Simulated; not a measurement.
**Geometry relaxation, with input and output: CH₄AlBO**

CH₄AlBO, computed with RKS PBE0-D4/def2-TZVP.

Figures and captions count atoms from 1; the log counts them from 0 in places.

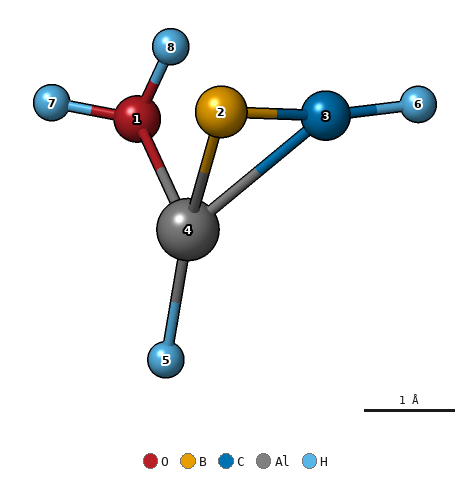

*The input geometry (ball-and-stick view, seen at a tilt; atoms are numbered from 1 in the order of the input). Sticks mark near contacts.*

Input
```yaml
crystal:
  periodic: [false, false, false]
  atoms:
    - {symbol: O, position_ang: [-0.111764, -1.396122, 0.249242]}
    - {symbol: B, position_ang: [0.947316, 1.329627, -0.725230]}
    - {symbol: C, position_ang: [0.415041, 1.563628, 0.534800]}
    - {symbol: Al, position_ang: [-0.728085, 0.299939, -0.681013]}
    - {symbol: H, position_ang: [-2.238596, -0.043334, -1.058165]}
    - {symbol: H, position_ang: [0.211929, 1.967908, 1.534496]}
    - {symbol: H, position_ang: [0.152852, -2.177348, -0.279814]}
    - {symbol: H, position_ang: [0.728431, -0.970178, 0.568167]}
basis:
  gaussian: {orbitals: def2-TZVP}
hamiltonian: {xc: pbe0, dispersion: d4}
relax: {f_tol: 0.005, max_steps: 200}
```

Run on 2 threads of Arm Neoverse V1, 23 GiB of memory available, shared host.

Command:
```bash
dft run in.yaml --threads 2 --pin off --events-out ev --progress --plain --max-ram 4352MiB
```

The program's output
```
Functional definition: PBE0
  name "PBE0"
  cite "Adamo & Barone, J. Chem. Phys. 110, 6158 (1999) doi:10.1063/1.478522"
  cite "Perdew, Burke & Ernzerhof, Phys. Rev. Lett. 77, 3865 (1996) doi:10.1103/PhysRevLett.77.3865"
  parent pbe
  parameter a = 0.25
  parameter kappa = 0.804
  parameter beta = 0.06672455060314922
  exchange = (1 - a)*pbe_x(kappa = kappa, mu = beta*pi^2/3) + a*exact_x
  correlation = pbe_c(beta = beta)
955 factors; their error is unknown
mean field evaluation 1: about -10402.9381 eV, gradient 7.0e1 eV
mean field evaluation 2: about -10379.7776 eV, gradient 1.0e2 eV
mean field evaluation 4: about -10413.4390 eV, gradient 1.4e1 eV
mean field evaluation 8: about -10413.8647 eV, gradient 2.0e-1 eV
mean field evaluation 16: about -10413.8788 eV, gradient 1.9e-4 eV
mean field -10413.87880940 eV, -382.7029874649 hartree, gradient 2.0e-5 eV, S^2 0.000000; 0 other end points of the search recorded, 0 dependent functions left out
the calculation of the forces begins
reference -10413.87884116 eV, -382.7029886322 hartree; 18, 18 occupied and 136, 136 virtual orbitals, 955 factors
relax step   1: F+E_penalty+E_count = -10414.00279228 eV  Δ(F+E_penalty+E_count) = +0.000e0 eV  max|allowed force component| = 9.057e-1 eV/Å  Δτ_max = 0.0000 Å  (29 SCF iters, accepted)
these checks for a lower state are left out or cut short: starts, cluster_reference, orbital_swaps, neighbouring_geometries, increment
955 factors; their error is unknown
mean field -10413.91363893 eV, -382.7042674264 hartree, gradient 1.0e-5 eV, S^2 0.000000; 0 other end points of the search recorded, 0 dependent functions left out
[... from here on the field's lines of each further geometry are left out, up to the last ...]
relax step   2: F+E_penalty+E_count = -10414.03787204 eV  Δ(F+E_penalty+E_count) = -3.508e-2 eV  max|allowed force component| = 3.489e-1 eV/Å  Δτ_max = 0.0418 Å  (33 SCF iters, accepted)
relax step   3: F+E_penalty+E_count = -10414.04555940 eV  Δ(F+E_penalty+E_count) = -7.687e-3 eV  max|allowed force component| = 9.437e-2 eV/Å  Δτ_max = 0.0201 Å  (34 SCF iters, accepted)
relax step   4: F+E_penalty+E_count = -10414.04894596 eV  Δ(F+E_penalty+E_count) = -3.387e-3 eV  max|allowed force component| = 1.778e-1 eV/Å  Δτ_max = 0.0498 Å  (32 SCF iters, accepted)
relax step   5: F+E_penalty+E_count = -10414.04683470 eV  Δ(F+E_penalty+E_count) = +2.111e-3 eV  max|allowed force component| = 6.783e-1 eV/Å  Δτ_max = 0.1524 Å  (31 SCF iters, rejected (line search))
relax step   6: F+E_penalty+E_count = -10414.05314485 eV  Δ(F+E_penalty+E_count) = -4.199e-3 eV  max|allowed force component| = 6.840e-2 eV/Å  Δτ_max = 0.0762 Å  (31 SCF iters, accepted)
relax step   7: F+E_penalty+E_count = -10414.05273596 eV  Δ(F+E_penalty+E_count) = +4.089e-4 eV  max|allowed force component| = 4.382e-1 eV/Å  Δτ_max = 0.0972 Å  (30 SCF iters, rejected (line search))
relax step   8: F+E_penalty+E_count = -10414.05503707 eV  Δ(F+E_penalty+E_count) = -1.892e-3 eV  max|allowed force component| = 1.693e-2 eV/Å  Δτ_max = 0.0486 Å  (31 SCF iters, accepted)
relax step   9: F+E_penalty+E_count = -10414.05561310 eV  Δ(F+E_penalty+E_count) = -5.760e-4 eV  max|allowed force component| = 1.412e-1 eV/Å  Δτ_max = 0.0498 Å  (32 SCF iters, accepted)
relax step  10: F+E_penalty+E_count = -10414.05592278 eV  Δ(F+E_penalty+E_count) = -3.097e-4 eV  max|allowed force component| = 8.417e-2 eV/Å  Δτ_max = 0.0167 Å  (32 SCF iters, accepted)
relax step  11: F+E_penalty+E_count = -10414.05613853 eV  Δ(F+E_penalty+E_count) = -2.157e-4 eV  max|allowed force component| = 3.876e-2 eV/Å  Δτ_max = 0.0399 Å  (31 SCF iters, accepted)
relax step  12: F+E_penalty+E_count = -10414.05638757 eV  Δ(F+E_penalty+E_count) = -2.490e-4 eV  max|allowed force component| = 1.704e-2 eV/Å  Δτ_max = 0.0127 Å  (32 SCF iters, accepted)
relax step  13: F+E_penalty+E_count = -10414.05641702 eV  Δ(F+E_penalty+E_count) = -2.945e-5 eV  max|allowed force component| = 9.536e-3 eV/Å  Δτ_max = 0.0103 Å  (32 SCF iters, accepted)
the calculation of the forces begins
reference -10413.93345318 eV, -382.7049955866 hartree; 18, 18 occupied and 136, 136 virtual orbitals, 955 factors
relax step  14: F+E_penalty+E_count = -10414.05642810 eV  Δ(F+E_penalty+E_count) = -1.108e-5 eV  max|allowed force component| = 4.757e-3 eV/Å  Δτ_max = 0.0060 Å  (33 SCF iters, accepted)
955 factors; their error is unknown
mean field evaluation 128: about -10413.9334 eV, gradient 4.6e-2 eV
```

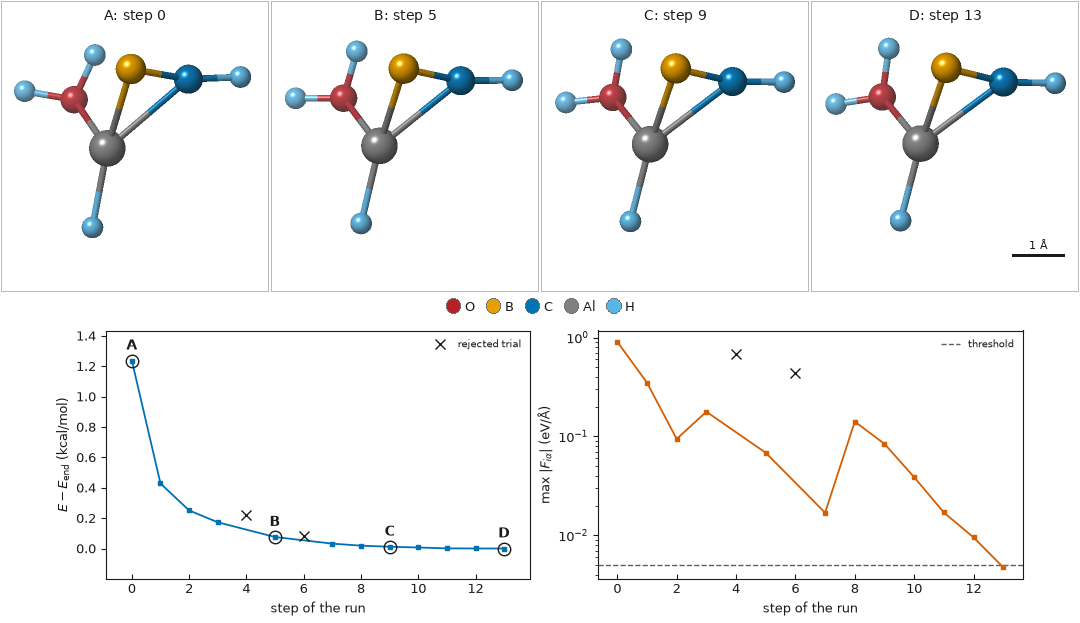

*Frames of the relaxation (ball-and-stick view, seen at a tilt) above the curves, on which the letters mark them (the first geometry is step 0 here and step 1 in the log).*

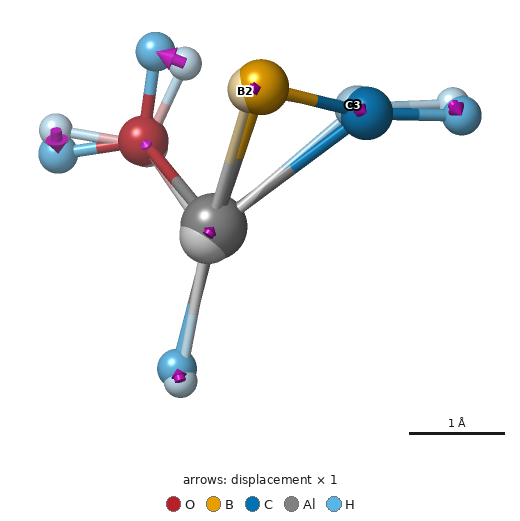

*Start (faint) and end (solid) with the displacements as pink arrows, at true length (ball-and-stick view, seen at a tilt). The two geometries are laid on each other by the best rigid fit.*

The energy falls by 1.24 kcal/mol in 13 geometry steps. Largest force component: 0.91 eV/Å at the start, 0.0048 eV/Å at the end. The line search rejected the trial steps at points 4, 6 (counted from 0) and went back. The largest move after the best rigid fit is that of H8, 0.33 Å. Largest moves by element: H 0.33 Å, C 0.13 Å, Al 0.12 Å, B 0.11 Å, O 0.08 Å. Among the contacts that change: C3–Al4 2.093 → 2.046 Å, O1–Al4 2.030 → 1.987 Å, O1–H8 0.995 → 0.971 Å, B2–C3 1.388 → 1.367 Å. Among the angles that change: Al4–O1–H8 92.6° → 102.2°, O1–Al4–C3 94.2° → 101.4°, Al4–O1–H7 120.0° → 124.1°. (Atoms are counted from 1 in the order of the input.)

```
mean field -10413.93342120 eV, -382.7049944115 hartree, gradient 2.7e-5 eV, S^2 0.000000; 1 other end points of the search recorded, 0 dependent functions left out
the calculation of the forces begins
reference -10413.93345318 eV, -382.7049955866 hartree; 18, 18 occupied and 136, 136 virtual orbitals, 955 factors
Total energy: -10414.05646007 eV, -382.7095160067 hartree
Atom 0 at    -0.044701    -1.392328     0.205911 Å, force     0.002259    -0.002203    -0.002951 eV/Å
Atom 1 at     0.958985     1.412630    -0.656797 Å, force    -0.001924    -0.000469     0.002625 eV/Å
Atom 2 at     0.362260     1.683221     0.543003 Å, force     0.001921     0.001367    -0.000373 eV/Å
Atom 3 at    -0.653568     0.320435    -0.595567 Å, force    -0.000217    -0.001380     0.000211 eV/Å
Atom 4 at    -2.115942    -0.104801    -1.023656 Å, force     0.000235     0.000026     0.000025 eV/Å
Atom 5 at     0.105640     2.114377     1.498069 Å, force    -0.000117    -0.001541    -0.001898 eV/Å
Atom 6 at    -0.124537    -2.250472    -0.226926 Å, force    -0.000101     0.004757     0.002500 eV/Å
Atom 7 at     0.888986    -1.208942     0.398447 Å, force    -0.002055    -0.000558    -0.000138 eV/Å
Dipole moment:    -0.133566    -1.100270     0.252471 e Å
```

Trajectory as extended XYZ (Å, eV, eV/Å), 14 frames, from step=1 to step=14
```
8
Properties=species:S:1:pos:R:3:forces:R:3 step=1 energy=-10414.00279
O    -0.1118   -1.3961    0.2492    0.7808  -0.1543  -0.3035
B     0.9473    1.3296   -0.7252   -0.5218   0.0813   0.9057
C     0.4150    1.5636    0.5348    0.1473  -0.0763  -0.4811
Al   -0.7281    0.2999   -0.6810    0.0982   0.0485   0.2720
H    -2.2386   -0.0433   -1.0582    0.2213   0.0241   0.0051
H     0.2119    1.9679    1.5345    0.1212  -0.2230  -0.5805
H     0.1529   -2.1773   -0.2798   -0.2606   0.5272   0.3755
H     0.7284   -0.9702    0.5682   -0.5863  -0.2274  -0.1931
8
Properties=species:S:1:pos:R:3:forces:R:3 step=2 energy=-10414.03787
O    -0.1049   -1.3923    0.2515    0.3489   0.0230  -0.1718
B     0.9426    1.3266   -0.7040   -0.1880  -0.0091   0.2426
C     0.4108    1.5686    0.5376   -0.0111  -0.0299  -0.1747
Al   -0.7267    0.3024   -0.6544    0.1520   0.0183   0.1548
H    -2.2114   -0.0561   -1.0619    0.0371   0.0050  -0.0031
H     0.2040    1.9813    1.5180    0.0366  -0.0730  -0.1529
H     0.1178   -2.1757   -0.2755   -0.1288   0.1605   0.1295
H     0.7449   -0.9807    0.5313   -0.2466  -0.0947  -0.0244
8
Properties=species:S:1:pos:R:3:forces:R:3 step=3 energy=-10414.04556
O    -0.0992   -1.3883    0.2424    0.0572   0.0944  -0.0248
B     0.9385    1.3291   -0.6986    0.0266   0.0020  -0.0914
C     0.4013    1.5796    0.5309   -0.0245  -0.0255   0.0288
Al   -0.7205    0.3052   -0.6396    0.0650  -0.0333   0.0446
H    -2.1960   -0.0611   -1.0578   -0.0249  -0.0055  -0.0049
H     0.2027    1.9835    1.5094   -0.0287   0.0325   0.0498
H     0.1008   -2.1741   -0.2798   -0.0443  -0.0433  -0.0098
H     0.7495   -0.9998    0.5355   -0.0265  -0.0213   0.0077
8
Properties=species:S:1:pos:R:3:forces:R:3 step=4 energy=-10414.04895
O    -0.0883   -1.3802    0.2341   -0.0698   0.0870   0.0348
B     0.9364    1.3508   -0.6980    0.0180   0.0107  -0.0172
C     0.3978    1.5909    0.5343   -0.0085  -0.0222  -0.0924
Al   -0.7074    0.3048   -0.6361    0.0408   0.0236   0.0399
H    -2.1840   -0.0660   -1.0531   -0.0074  -0.0166  -0.0033
H     0.1859    1.9992    1.5071   -0.0213   0.0338   0.0919
H     0.0598   -2.1856   -0.2696   -0.0255  -0.1778  -0.0883
H     0.7768   -1.0397    0.5237    0.0737   0.0616   0.0347
8
Properties=species:S:1:pos:R:3:forces:R:3 step=5 energy=-10414.04683 accepted=F
O    -0.0625   -1.3728    0.2177    0.3497  -0.6783  -0.2486
B     0.9404    1.4096   -0.6823    0.0145  -0.0072   0.0257
C     0.3775    1.6465    0.5407    0.0092  -0.0208  -0.1184
Al   -0.6661    0.3092   -0.6159   -0.0269   0.1005   0.0000
H    -2.1368   -0.0906   -1.0392    0.0092  -0.0206  -0.0029
H     0.1374    2.0591    1.5055   -0.0131   0.0259   0.0828
H    -0.0736   -2.2396   -0.2401   -0.0001   0.6559   0.3586
H     0.8609   -1.1473    0.4561   -0.3425  -0.0554  -0.0973
8
Properties=species:S:1:pos:R:3:forces:R:3 step=6 energy=-10414.05314
O    -0.0744   -1.3780    0.2234    0.0064   0.0140   0.0213
B     0.9472    1.3640   -0.6813    0.0079   0.0208  -0.0099
C     0.3864    1.6172    0.5389   -0.0037  -0.0121  -0.0539
Al   -0.6921    0.3106   -0.6260    0.0201   0.0169   0.0270
H    -2.1648   -0.0775   -1.0449   -0.0040  -0.0058  -0.0075
H     0.1583    2.0331    1.5064   -0.0108   0.0144   0.0428
H    -0.0018   -2.2146   -0.2487   -0.0317  -0.0684  -0.0344
H     0.8183   -1.0806    0.4747    0.0157   0.0202   0.0147
8
Properties=species:S:1:pos:R:3:forces:R:3 step=7 energy=-10414.05274 accepted=F
O    -0.0553   -1.3773    0.2133    0.1903  -0.3747  -0.1525
B     0.9490    1.4045   -0.6727    0.0010  -0.0057  -0.0006
C     0.3728    1.6523    0.5417   -0.0043   0.0063   0.0020
Al   -0.6683    0.3175   -0.6131   -0.0078   0.0147  -0.0060
H    -2.1348   -0.0914   -1.0416    0.0048  -0.0061   0.0021
H     0.1297    2.0641    1.5087    0.0028   0.0030  -0.0004
H    -0.0860   -2.2504   -0.2177    0.0284   0.4382   0.2082
H     0.8702   -1.1451    0.4237   -0.2153  -0.0758  -0.0529
8
Properties=species:S:1:pos:R:3:forces:R:3 step=8 energy=-10414.05504
O    -0.0655   -1.3784    0.2209    0.0088  -0.0002  -0.0038
B     0.9459    1.3894   -0.6799    0.0084   0.0007  -0.0072
C     0.3806    1.6358    0.5396   -0.0112   0.0014  -0.0140
Al   -0.6786    0.3139   -0.6189   -0.0057   0.0169   0.0071
H    -2.1470   -0.0898   -1.0444    0.0062  -0.0026   0.0001
H     0.1464    2.0470    1.5086   -0.0012   0.0070   0.0151
H    -0.0471   -2.2273   -0.2364   -0.0059  -0.0136   0.0005
H     0.8425   -1.1165    0.4530    0.0007  -0.0098   0.0023
8
Properties=species:S:1:pos:R:3:forces:R:3 step=9 energy=-10414.05561
O    -0.0557   -1.3790    0.2138    0.0628  -0.1258  -0.0502
B     0.9483    1.4053   -0.6736   -0.0019   0.0071   0.0025
C     0.3726    1.6566    0.5404   -0.0019  -0.0036   0.0035
Al   -0.6686    0.3190   -0.6115    0.0014   0.0041  -0.0001
H    -2.1322   -0.1007   -1.0408    0.0059   0.0030   0.0035
H     0.1336    2.0678    1.5089   -0.0007   0.0045  -0.0081
H    -0.0872   -2.2398   -0.2268    0.0152   0.1412   0.0765
H     0.8663   -1.1549    0.4321   -0.0807  -0.0306  -0.0277
8
Properties=species:S:1:pos:R:3:forces:R:3 step=10 energy=-10414.05592
O    -0.0557   -1.3863    0.2140    0.0701  -0.0525  -0.0351
B     0.9506    1.4088   -0.6697   -0.0005  -0.0131   0.0066
C     0.3714    1.6628    0.5421   -0.0117   0.0003  -0.0042
Al   -0.6632    0.3176   -0.6072   -0.0067   0.0138   0.0039
H    -2.1274   -0.0992   -1.0355   -0.0005  -0.0008  -0.0006
H     0.1254    2.0819    1.5055    0.0040  -0.0031  -0.0058
H    -0.0935   -2.2451   -0.2273    0.0026   0.0842   0.0416
H     0.8695   -1.1663    0.4206   -0.0572  -0.0288  -0.0065
8
Properties=species:S:1:pos:R:3:forces:R:3 step=11 energy=-10414.05614
O    -0.0454   -1.3880    0.2055   -0.0079  -0.0062   0.0029
B     0.9533    1.4165   -0.6654   -0.0148  -0.0028   0.0028
C     0.3646    1.6765    0.5408    0.0125  -0.0074  -0.0295
Al   -0.6591    0.3227   -0.6008    0.0388  -0.0047   0.0035
H    -2.1211   -0.1032   -1.0282   -0.0018  -0.0052   0.0023
H     0.1153    2.0989    1.5005   -0.0096   0.0159   0.0331
H    -0.1139   -2.2456   -0.2297   -0.0011  -0.0053   0.0024
H     0.8834   -1.2037    0.4197   -0.0161   0.0158  -0.0176
8
Properties=species:S:1:pos:R:3:forces:R:3 step=12 energy=-10414.05639
O    -0.0479   -1.3895    0.2077    0.0170   0.0011   0.0003
B     0.9561    1.4124   -0.6615   -0.0082  -0.0017   0.0032
C     0.3645    1.6776    0.5421    0.0062  -0.0053  -0.0097
Al   -0.6575    0.3210   -0.5996    0.0098  -0.0026   0.0024
H    -2.1192   -0.1053   -1.0276   -0.0023   0.0021  -0.0006
H     0.1135    2.1031    1.5009   -0.0047   0.0049   0.0069
H    -0.1153   -2.2473   -0.2279   -0.0036   0.0014   0.0010
H     0.8828   -1.1979    0.4084   -0.0143   0.0001  -0.0035
8
Properties=species:S:1:pos:R:3:forces:R:3 step=13 energy=-10414.05642
O    -0.0456   -1.3913    0.2074    0.0082  -0.0038  -0.0064
B     0.9577    1.4123   -0.6587   -0.0036  -0.0021   0.0051
C     0.3632    1.6802    0.5429    0.0026   0.0021  -0.0047
Al   -0.6551    0.3201   -0.5974    0.0023   0.0010   0.0026
H    -2.1178   -0.1033   -1.0258    0.0011  -0.0020   0.0008
H     0.1082    2.1096    1.4991   -0.0003  -0.0014  -0.0006
H    -0.1207   -2.2495   -0.2263   -0.0007   0.0067   0.0039
H     0.8873   -1.2039    0.4012   -0.0095  -0.0005  -0.0007
8
Properties=species:S:1:pos:R:3:forces:R:3 step=14 energy=-10414.05643
O    -0.0447   -1.3923    0.2059    0.0023  -0.0022  -0.0030
B     0.9590    1.4126   -0.6568   -0.0019  -0.0005   0.0026
C     0.3623    1.6832    0.5430    0.0019   0.0014  -0.0004
Al   -0.6536    0.3204   -0.5956   -0.0002  -0.0014   0.0002
H    -2.1159   -0.1048   -1.0237    0.0002   0.0000   0.0000
H     0.1056    2.1144    1.4981   -0.0001  -0.0015  -0.0019
H    -0.1245   -2.2505   -0.2269   -0.0001   0.0048   0.0025
H     0.8890   -1.2089    0.3984   -0.0021  -0.0006  -0.0001
```

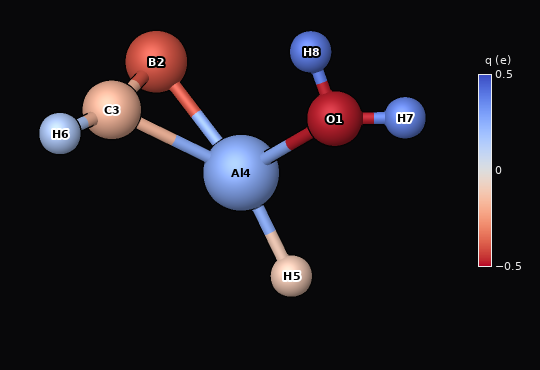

*Mulliken charges, as the colour of each atom (ball-and-stick view, seen at a tilt; atoms are numbered from 1 in the order of the input).*

By element: O −0.47, B −0.39, C −0.16, Al +0.25 and H −0.10 to +0.38 e.

Summary

- outcome: converged
- total energy: −10414.0565 eV
- mean-field energy: −10413.9335 eV
- dispersion energy: −0.1230 eV
- SCF solution under orbital rotations: stable
- largest force (length of the vector) at the end: 0.005 eV/Å
- dipole moment: 5.46 D
- wall time: 44 s (CPU time 84 s)
- peak memory: 0.3 GiB
